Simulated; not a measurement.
# Optical spectrum of Nb2CSe2 (model structure), level by level

How far do the settings move the optical read-outs of Nb2CSe2 (model structure)? The structure is a model built here, which may or may not match a known phase.

Method: DFT, PBE, plane-wave PAW, default files, scalar-relativistic, independent-particle optical response without local fields.

### 1. The starting structure

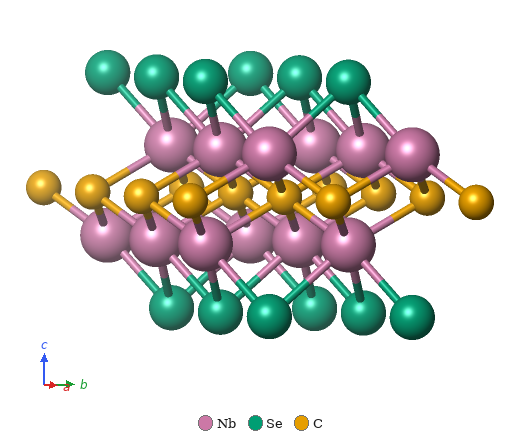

Start, viewed from the side, with the c axis up; niobium pink, selenium teal, carbon orange. 3×2×1 cells are drawn. Some periodic images of atoms are drawn too.

The cell holds 5 atoms: 2 Nb, 2 Se and 1 C. Cell: a = 3.418 Å, b = 3.418 Å, c = 34.788 Å, α = 90.0°, β = 90.0°, γ = 60.0°. All S replaced by Se in a single layer of Nb2CS2. Vacuum lies along c. The height across the vacuum is the one that the program set for its solve, not the one typed.

### 2. Relaxation

Spectra hang on bond lengths, so the cell is first brought to its minimum.

This step: DFT, PBE, plane-wave PAW, default files, scalar-relativistic, relaxation.

Contents of input.yaml:

```yaml
crystal:
  lattice:
    - [3.41797068, 0.0, 0.0]
    - [1.70898534, 2.96004944, 0.0]
    - [0.0, 0.0, 21.26276667]
  atoms:
    - { symbol: Nb, position: [0.33333333, 0.33333333, 0.44915454] }
    - { symbol: Nb, position: [0.66666667, 0.66666667, 0.55084546] }
    - { symbol: Se, position: [0.33333333, 0.33333333, 0.62919746] }
    - { symbol: Se, position: [0.66666667, 0.66666667, 0.37080254] }
    - { symbol: C, position: [0.0, 0.0, 0.5] }
  periodic: [true, true, false]
kpoints:
  mp_grid: { grid: [9, 9, 1] }
scf:
  occupations: { method: fermi_dirac, width: 0.05 }
hamiltonian:
  xc: pbe
  pseudopotentials: { kind: paw }
output:
  forces: true
  stress: true
relax:
  f_tol: 0.02
  max_steps: 50
  cell: {}
```

Launch:

```console
$ dft run input.yaml --threads 4 --pin off --max-ram 8192MiB --backend cpu --events-out ev --progress --plain --runs-dir out
```

Numbers of over 12 decimals in the logs are rounded to 6 here.

The log of the run:

```text
[...]
cell:  # Å, volume = 333.1765 Å³
    - [3.325483, 0.0, 0]
    - [1.662741, 2.879953, 0]
    - [0, 0, 34.788382]
  atoms:
    - { symbol: Nb, position: [0.333333, 0.333333, 0.272196] }
    - { symbol: Nb, position: [0.666667, 0.666667, 0.339007] }
    - { symbol: Se, position: [0.333333, 0.333333, 0.391091] }
    - { symbol: Se, position: [0.666667, 0.666667, 0.220112] }
    - { symbol: C, position: [0, 0, 0.305602] }
[key lines of the parts left out:]
SCF converged after 7 iterations
Free energy (F): -20297.704820 eV
Fermi energy:    -5.074400 eV
P = ½ c Tr σ = -0.0267 N/m
```

Elapsed: 8.2 s, on 4 threads of Intel Xeon 6975P-C (Granite Rapids), shared host; peak memory 0.79 GiB; 29 s of CPU time.

With the open boundary the program solves in a cell lengthened to 34.8 Å along the normal; volumes below are of that cell.

The steps of the relaxation:

```
step  energy less that of the first step (eV)  largest force component (eV/Å)  volume (Å³)
   1                                   0.0000                          1.5498       351.97
   2                                  -0.3071                          0.1066       346.26
   3                                  -0.3550                          0.1175       337.92
   4                                  -0.3637                          0.0425       332.85
   5                                  -0.3637                          0.0009       333.18
  6*                                  -0.3620                          0.0008       333.18
```

Relaxation steps marked * repeat the geometry before them on a plane-wave basis chosen anew for their cell, so energy and pressure can jump there.

The run keeps the 12 symmetry operations that it works with, so distortions that break them were not tested.

```
cell as run  before  after  change
      a (Å)   3.418  3.325  -2.7 %
      b (Å)   3.418  3.325  -2.7 %
```

The atoms that moved most (Å, along periodic axes as changes of fractional coordinates times the final cell, across vacuum about the mean position):

```
atom     dx     dy      dz  length
 Se4  0.000  0.000  -0.227   0.227
 Se3  0.000  0.000   0.227   0.227
 Nb2  0.000  0.000   0.081   0.081
 Nb1  0.000  0.000  -0.081   0.081
```

The relaxed structure:

```xyz
5
Lattice="3.3255 0.0000 0.0000 1.6627 2.8800 0.0000 0.0000 0.0000 34.7884" Properties=species:S:1:pos:R:3
Nb    1.6627    0.9600    9.4693
Nb    3.3255    1.9200   11.7935
Se    1.6627    0.9600   13.6054
Se    3.3255    1.9200    7.6573
C     0.0000    0.0000   10.6314
```

The relaxation ends with a largest force component of 7.9e-4 eV/Å.

### 3. Spectrum

The spectrum is a sum over vertical transitions between filled and empty bands at the fixed density, so many empty bands are needed.

This step: DFT, PBE, plane-wave PAW, default files, scalar-relativistic, independent-particle optical response without local fields.

Contents of input.yaml:

```yaml
crystal:
  lattice:
    - [3.3254829295, 0.0, 0.0]
    - [1.6627414647, 2.8799526968, 0.0]
    - [0.0, 0.0, 20.95]
  atoms:
    - { symbol: Nb, position: [0.3333333333, 0.3333333333, 0.4445292573] }
    - { symbol: Nb, position: [0.6666666667, 0.6666666667, 0.5554707427] }
    - { symbol: Se, position: [0.3333333333, 0.3333333333, 0.6419596905] }
    - { symbol: Se, position: [0.6666666667, 0.6666666667, 0.3580403095] }
    - { symbol: C, position: [0.0, 0.0, 0.5] }
kpoints:
  mp_grid: { grid: [12, 12, 1] }
scf:
  occupations: { method: fermi_dirac, width: 0.05 }
hamiltonian:
  xc: pbe
  pseudopotentials: { kind: paw }
output:
  optics:
    e_range: [0, 20]
    de: 0.05
    sigma: 0.1
    drude_damping: 0.03
    nscf_kmesh: { grid: [18, 18, 1] }
    bands: { spectra_wanted_up_to: 20 }
```

The log of the run:

```text
[...]
Crystal: 5 atoms, lattice volume = 200.643 Å³
Basis set: ecut = 420 eV, 3983 PW (Γ)
Bands: 38, of which v1, the nominal top of the filled ones, is band 31 counted from 1 (30 counted from 0)
[...]
k-points: 19 of 144
[...]
SCF 1 converged in 10 iterations: F = -20297.700562 eV  dr2 = 8.65e-12
[...]
SCF converged after 10 iterations
Free energy (F): -20297.700562 eV
[...]
Fermi energy:    2.883573 eV
[...]
(head of the table of spectra)
# intraband_term = drude
# n_periodic_directions = 2
# eps1_interband_at_0(xx yy zz xy xz yz) = 30.221154 30.221154 7.736407 0.000000 0.000000 -0.000000
# eps1_interband_at_0_completed(xx yy zz) = 30.237696 30.237696 7.753256
# k_sum = mesh_cells
# eps2_relative_error = 0.0011
# drude_weight_relative_error = 0.0022
# eps1_interband_at_0_relative_error = 0.0083
# f_sum_interband_n_eff(xx yy zz) = 36.745814 36.745814 37.433836
# f_sum_interband_n_eff_momentum_only(xx yy zz) = 34.321356 34.321356 34.955856
# fermi_ev = 2.912981
# fermi_mp_grid = 18 18 1
# fermi_mp_shift = 0 0 0
# occupation_method = fermi_dirac
# smearing_width_ev = 5e-2
# drude_damping_ev = 3e-2
# drude_plasma_energy_squared_ev2(xx yy zz xy xz yz) = 5.443535 5.443535 0.000000 0.000000 0.000000 0.000000
# drude_plasma_energy_ev(xx yy zz) = 2.333138 2.333138 0.000000
# f_sum_intraband_n_eff(xx yy zz) = 0.792119 0.792119 0.000000
# f_sum_n_eff(xx yy zz) = 37.537933 37.537933 37.433836 of n_electrons = 62.000000
```

Wall time 36 s (4 threads); peak memory 1.8 GiB; 2.3 min of CPU time.

This step gave:

| Property | Result |
| --- | --- |
| strongest absorbance peak | 3.461 eV |
| peak absorbance | 23.20 % |
| bands summed | 113 |
| spectra valid up to | 27.84 eV |
| program's estimate of the k-sum error in Im epsilon | 0.11 % |
| electrons in the f-sum | 37.54 |

The absorbance of the free sheet, E ∥ x or y has structure finer than the step of the table below, so its rows give means over 1 eV, whole bins alone (the curve runs from 0.3 to 20 eV). Peaks (eV: height): 3.5: 23.2, 4.7: 22.5, 5.8: 18.1, 6.5: 21.8, 7.3: 19.9, 8.8: 19.0, 10.4: 19.6.

Table of absorbance of the free sheet, E ∥ x or y by photon energy; means over each step:

```
photon energy (eV)  absorbance of the free sheet, E ∥ x or y (%)
                 1                                          11.8
                 2                                          8.56
                 3                                          15.2
                 4                                          19.6
                 5                                          19.0
                 6                                          15.4
                 7                                          18.1
                 8                                          15.4
                 9                                          17.1
                10                                          16.6
                11                                          14.3
                12                                          12.1
                13                                          11.4
                14                                          10.1
                15                                          8.71
                16                                          6.87
                17                                          5.77
                18                                          5.19
                19                                          4.18
```

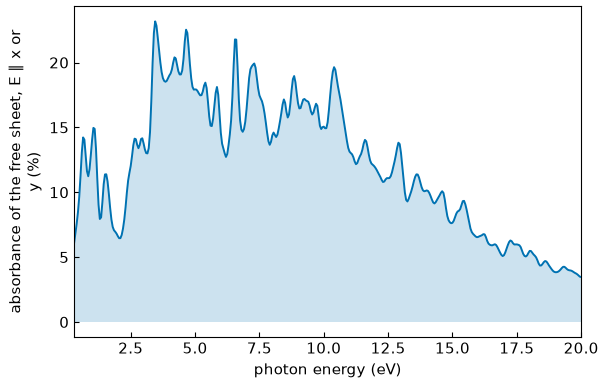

Absorbance of the free sheet, E ∥ x or y, plotted against photon energy.

### 4. Spin-orbit coupling

Spin-orbit coupling splits p, d and f bands, most on heavy atoms, and doubles the states to solve for.

This step: DFT, PBE, plane-wave PAW, default files, with spin-orbit coupling, independent-particle optical response without local fields.

Changes to input.yaml since step 3:

```diff
@@ -17,3 +17,6 @@
   xc: pbe
-  pseudopotentials: { kind: paw }
+  pseudopotentials: { kind: paw_fr }
+magnetization:
+  noncollinear: true
+  spin_orbit: true
 output:
```

The log of the run:

```text
[...]
Crystal: 5 atoms, lattice volume = 200.643 Å³
Basis set: ecut = 420 eV, 3983 PW (Γ)
Bands: 76, of which v1, the nominal top of the filled ones, is band 62 counted from 1 (61 counted from 0)
[...]
k-points: 19 of 144
[...]
SCF 1 converged in 13 iterations: F = -20300.035482 eV  dr2 = 7.21e-13
[...]
SCF converged after 13 iterations
Magnetization: |M| = 0.0000 μB,  M = (+0.0000, +0.0000, +0.0000) μB
[...]
Free energy (F): -20300.035482 eV
[...]
Fermi energy:    2.889091 eV
[...]
(head of the table of spectra)
# intraband_term = drude
# n_periodic_directions = 2
[...]
# eps1_interband_at_0_completed(xx yy zz) = 30.535763 30.535763 7.756820
# k_sum = mesh_cells
# eps2_relative_error = 0.0011
# drude_weight_relative_error = 0.0020
# eps1_interband_at_0_relative_error = 0.0090
# f_sum_interband_n_eff(xx yy zz) = 36.732078 36.732078 37.406401
# f_sum_interband_n_eff_momentum_only(xx yy zz) = 34.313978 34.313978 34.936274
# fermi_ev = 2.919186
# fermi_mp_grid = 18 18 1
# fermi_mp_shift = 0 0 0
# occupation_method = fermi_dirac
# smearing_width_ev = 5e-2
# drude_damping_ev = 3e-2
[...]
# drude_plasma_energy_ev(xx yy zz) = 2.312611 2.312611 0.000000
# f_sum_intraband_n_eff(xx yy zz) = 0.778242 0.778242 0.000000
# f_sum_n_eff(xx yy zz) = 37.510320 37.510320 37.406401 of n_electrons = 62.000000
```

Run time: 9 min. Hardware: 4 threads; peak memory 3.9 GiB; 25 min of CPU time.

Read-outs, printed or worked out from the files:

| Item | Value |
| --- | --- |
| strongest absorbance peak | 3.455 eV |
| peak absorbance | 22.73 % |
| bands summed | 225 |
| spectra valid up to | 27.83 eV |
| electrons in the f-sum | 37.51 |

The absorbance of the free sheet has structure finer than the step of the table below, so its rows give means over 1 eV, whole bins alone (the curve runs from 0.3 to 20 eV). Peaks (eV: height): base run 3.5: 23.2, 4.7: 22.5, 5.8: 18.1, 6.5: 21.8, 7.3: 19.9, 8.8: 19.0, 10.4: 19.6; spin-orbit coupling 3.5: 22.7, 4.7: 22.3, 5.8: 18.1, 6.6: 21.5, 7.2: 20.1, 8.8: 18.8, 10.4: 19.4.

The runs together. The absorbance of the free sheet by photon energy; means over each step:

```
photon energy (eV)  base run (%)  spin-orbit coupling (%)
                 1          11.8                     12.0
                 2          8.56                     8.55
                 3          15.2                     15.3
                 4          19.6                     19.4
                 5          19.0                     19.0
                 6          15.4                     15.4
                 7          18.1                     18.0
                 8          15.4                     15.5
                 9          17.1                     17.1
                10          16.6                     16.5
                11          14.3                     14.3
                12          12.1                     12.1
                13          11.4                     11.4
                14          10.1                     10.2
                15          8.71                     8.71
                16          6.87                     6.89
                17          5.77                     5.78
                18          5.19                     5.20
                19          4.18                     4.19
```

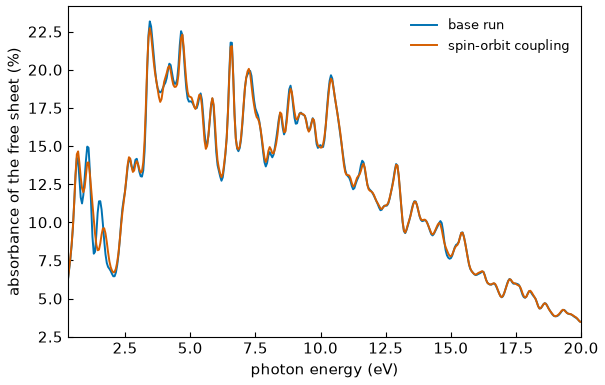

Absorbance of the free sheet against photon energy.

The strongest peak hardly moves (3.461 to 3.455 eV), at 15 times the base run's time.

### 5. Functional r2SCAN

r2SCAN is a meta-GGA; through the kinetic-energy density it tends to open gaps somewhat over a GGA.

This step: DFT, r2SCAN, plane-wave PAW, default files, scalar-relativistic, independent-particle optical response without local fields.

Changes to input.yaml since step 4:

```diff
@@ -16,7 +16,4 @@
 hamiltonian:
-  xc: pbe
-  pseudopotentials: { kind: paw_fr }
-magnetization:
-  noncollinear: true
-  spin_orbit: true
+  xc: r2scan
+  pseudopotentials: { kind: paw }
 output:
```

The log of the run:

```text
[...]
Crystal: 5 atoms, lattice volume = 200.643 Å³
Basis set: ecut = 500 eV, 5009 PW (Γ), exchange–correlation on 100×100×640 points (64 copies of the dense FFT grid, shifted against one another)
Bands: 38, of which v1, the nominal top of the filled ones, is band 31 counted from 1 (30 counted from 0)
[...]
k-points: 19 of 144
[...]
SCF 1 converged in 12 iterations: F = -20339.656982 eV  dr2 = 2.32e-12
[...]
SCF converged after 12 iterations
Free energy (F): -20339.656982 eV
[...]
Fermi energy:    2.760961 eV
[...]
(head of the table of spectra)
# intraband_term = drude
# n_periodic_directions = 2
[...]
# eps1_interband_at_0_completed(xx yy zz) = 27.088100 27.088100 7.219871
# k_sum = mesh_cells
# eps2_relative_error = 0.0013
# drude_weight_relative_error = 0.0024
# eps1_interband_at_0_relative_error = 0.0037
# f_sum_interband_n_eff(xx yy zz) = 38.363168 38.363168 39.125041
# f_sum_interband_n_eff_momentum_only(xx yy zz) = 32.653376 32.653376 33.275487
# fermi_ev = 2.791474
# fermi_mp_grid = 18 18 1
# fermi_mp_shift = 0 0 0
# occupation_method = fermi_dirac
# smearing_width_ev = 5e-2
# drude_damping_ev = 3e-2
[...]
# drude_plasma_energy_ev(xx yy zz) = 2.409128 2.409128 0.000000
# f_sum_intraband_n_eff(xx yy zz) = 0.844558 0.844558 0.000000
# f_sum_n_eff(xx yy zz) = 39.207726 39.207726 39.125041 of n_electrons = 62.000000
```

The job ended after 67 s (4 threads; peak memory 2.2 GiB; 4.2 min of CPU time).

Read-outs, printed or worked out from the files:

| Quantity | Value |
| --- | --- |
| strongest absorbance peak | 4.944 eV |
| peak absorbance | 22.89 % |
| bands summed | 113 |
| spectra valid up to | 28.79 eV |
| program's estimate of the k-sum error in Im epsilon | 0.13 % |
| electrons in the f-sum | 39.21 |

The absorbance of the free sheet has structure finer than the step of the table below, so its rows give means over 1 eV, whole bins alone (the curve runs from 0.3 to 20 eV). Peaks (eV: height): base run 3.5: 23.2, 4.7: 22.5, 5.8: 18.1, 6.5: 21.8, 7.3: 19.9, 8.8: 19.0, 10.4: 19.6; functional r2SCAN 3.8: 20.6, 5.0: 22.9, 6.2: 17.5, 7.0: 21.0, 7.6: 19.5, 9.3: 18.1, 11.2: 20.1.

The runs together. Table of absorbance of the free sheet by photon energy; means over each step:

```
photon energy (eV)  base run (%)  functional r2SCAN (%)
                 1          11.8                   12.2
                 2          8.56                   7.39
                 3          15.2                   12.4
                 4          19.6                   19.2
                 5          19.0                   19.5
                 6          15.4                   15.9
                 7          18.1                   16.2
                 8          15.4                   16.4
                 9          17.1                   15.6
                10          16.6                   16.4
                11          14.3                   17.3
                12          12.1                   13.7
                13          11.4                   11.9
                14          10.1                   12.0
                15          8.71                   10.4
                16          6.87                   8.70
                17          5.77                   6.72
                18          5.19                   5.97
                19          4.18                   5.33
```

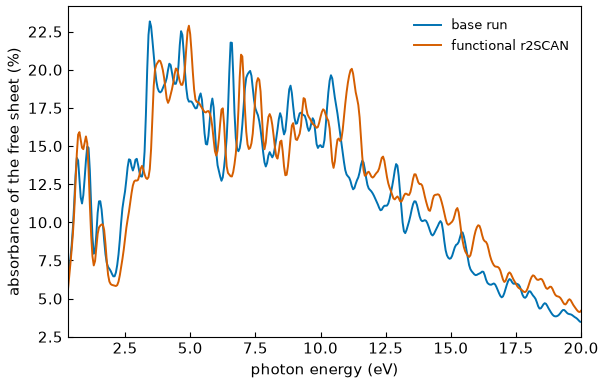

Absorbance of the free sheet, plotted against photon energy.

The strongest peak goes from 3.46 to 4.94 eV, at 1.9 times the base run's time.

### 6. One more variant

In this try the input is made faulty on purpose, to show what that does.

This step: DFT, PBE, plane-wave PAW, default files, scalar-relativistic, independent-particle optical response without local fields.

input.yaml, the sections that differ from step 5:

```yaml
crystal:
  lattice:
    - [3.3254829295, 0.0, 0.0]
    - [1.6627414647, 2.8799526968, 0.0]
    - [0.0, 0.0, 20.95]
  atoms:
    - { symbol: Nb, position: [0.3333333333, 0.3333333333, 0.4445292573], spin: 2.0 }
    - { symbol: Nb, position: [0.6666666667, 0.6666666667, 0.5554707427] }
    - { symbol: Se, position: [0.3333333333, 0.3333333333, 0.6419596905] }
    - { symbol: Se, position: [0.6666666667, 0.6666666667, 0.3580403095] }
    - { symbol: C, position: [0.0, 0.0, 0.5] }
scf:
  occupations: { method: fermi_dirac, width: 0.05 }
  max_iter: 50
hamiltonian:
  xc: pbe
  pseudopotentials: { kind: paw }
# kpoints, output: as in step 5
```

The log of the run:

```text
Error: inconsistent input (magnetization.spin_polarized): false but per-atom `spin:`, `per_species`, `initial_magnetization`, `magnetic_field`, or `spin_locking` is set
```

It took 0.02 s on 4 threads; peak memory 0.037 GiB.

The run ended with an error.

The program's message: “Error: inconsistent input (magnetization.spin_polarized): false but per-atom `spin:`, `per_species`, `initial_magnetization`, `magnetic_field`, or `spin_locking` is set”

The change that led to it: crystal.atoms[0].spin = 2.0.

The base run's input doesn't have this fault.

[end of part 1 of 2]

[Logs are printed without paths, hosts, clocks, repeated set-up lines and the standing remarks that a program may print on its own settings, such as how far it seeks lower states.]

[Hosts, paths, dates, database ids (printed as entryN), source tags and the programs' standing remarks are cut or masked in the printed files.]
